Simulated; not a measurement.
# Band structure of H₂

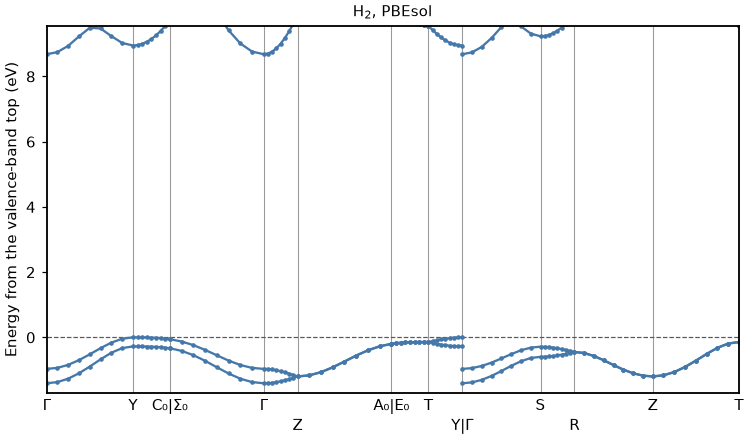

H₂ in the orthorhombic space group Cmcm, a = 3.631 Å, b = 5.510 Å and c = 7.029 Å. The bands below were taken from a PBEsol calculation by the program (a plane-wave cutoff of 420 eV and 8 × 8 × 4 k-points). Dots are the computed points. Zero is the top of the valence band.

On the lines shown, the highest filled state is at Y, the lowest empty one at Γ. That makes an indirect gap of 8.68 eV. Vertical transitions start at 8.95 eV, at Y. The top valence bands (2 of them) reach down to −1.4 eV. Gaps from PBEsol tend to fall short of measured ones, often by a third or more. The structure is taken as given: this run doesn't tell whether it is the form that the compound takes at room conditions.

Measured cost of the runs behind these results (PBEsol, H, 4 atoms, k-mesh 8×8×4, cutoff 420 eV), all on 2 threads of Arm Neoverse V1, shared host:

| run | dense mesh | wall time |
| --- | --- | --- |
| cell relaxation | – | 11 s |
| SCF, dense-mesh levels and bands, from a saved state | 16×16×8 | 5 s |
